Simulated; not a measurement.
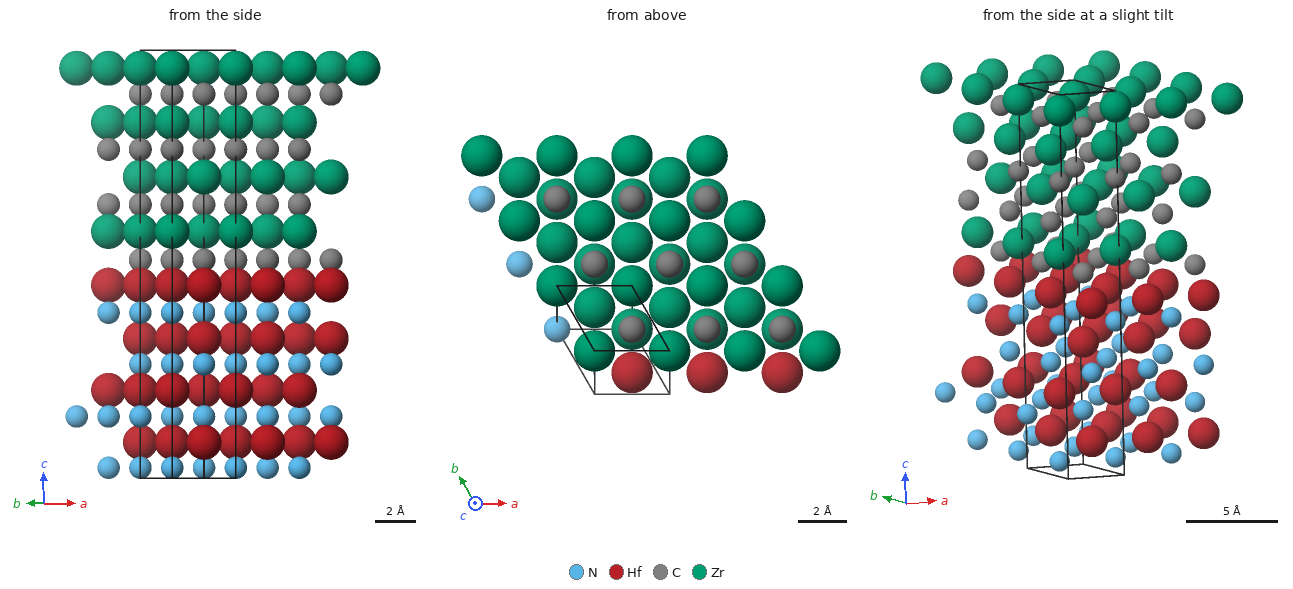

A spheres-only picture of a periodic stack of two materials, seen from the side, from above and from the side at a slight tilt; the box is the simulation cell in a reduced setting, and 3×3 cells are drawn in the plane (a layer on the cell's face shows at both ends).

Q: Give the two components and their Miller indices.

A: HfN (1 1 1) (Fm-3m, 8 atoms) and ZrC (1 1 1) (Fm-3m, 8 atoms).

Q: Give the in-plane cell and the period of the stack.

A: The in-plane vectors are 3.18 and 3.18 Å long, those of HfN, to which ZrC is strained; the stack repeats after 21.4 Å.

The atoms and the stacking vector were relaxed with DFT PBEsol, scalar-relativistic, plane waves, PAW, the in-plane cell held. The two parents, named as they started, are listed structures, not always the stable forms, and thin layers can change their stacking on relaxation.

Timing: the PBEsol cell relaxation behind this (16 atoms in its input) needed 4.5 min of wall time on 2 threads of AMD EPYC 9R45 (Zen 5), with a peak memory of 1.6 GiB. The host was shared, and the program was a development build.
